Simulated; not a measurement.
# Atoms in Al₂CdS₄

Al₂CdS₄, tetragonal, space group I4̄ (No. 82); a = 5.595 Å and c = 10.171 Å. This is the relaxed structure, by r²SCAN.

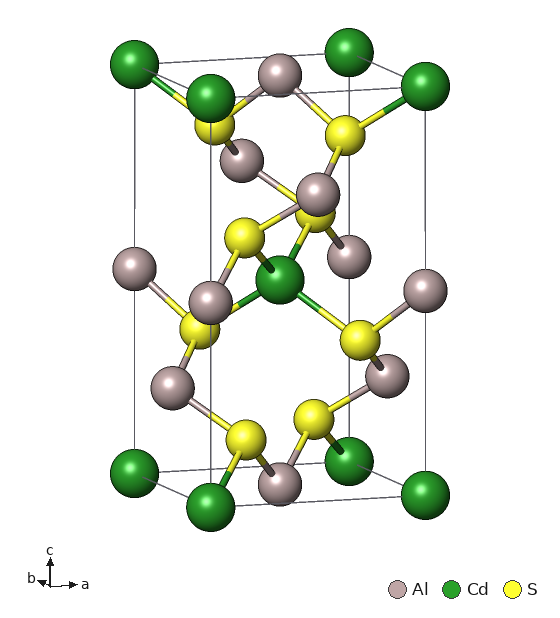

An atom on a face belongs half to this cell, one on an edge a quarter and one at a corner an eighth, since the neighbouring cells share it. That gives:

| element | place | drawn | share of each | atoms |
| --- | --- | --- | --- | --- |
| Al | on an edge | 4 | 1/4 | 1 |
| Al | on a face | 6 | 1/2 | 3 |
| Cd | at a corner | 8 | 1/8 | 1 |
| Cd | inside | 1 | 1 | 1 |
| S | inside | 8 | 1 | 8 |

So the cell holds 4 Al, 2 Cd and 8 S, which is two formula units of Al₂CdS₄.

Its volume is 318.43 Å³ and the atoms in it weigh 589.23 u, so the density is 589.23 × 1.6605 / 318.43 = 3.07 g/cm³.

Whether Al₂CdS₄ takes this structure at room conditions isn't tested here.

The run (cell relaxation, r2SCAN, Al2CdS4, 7 atoms, k-mesh 7×7×7, cutoff 500 eV) took 25 s on 4 threads of Arm Neoverse V2, shared host.
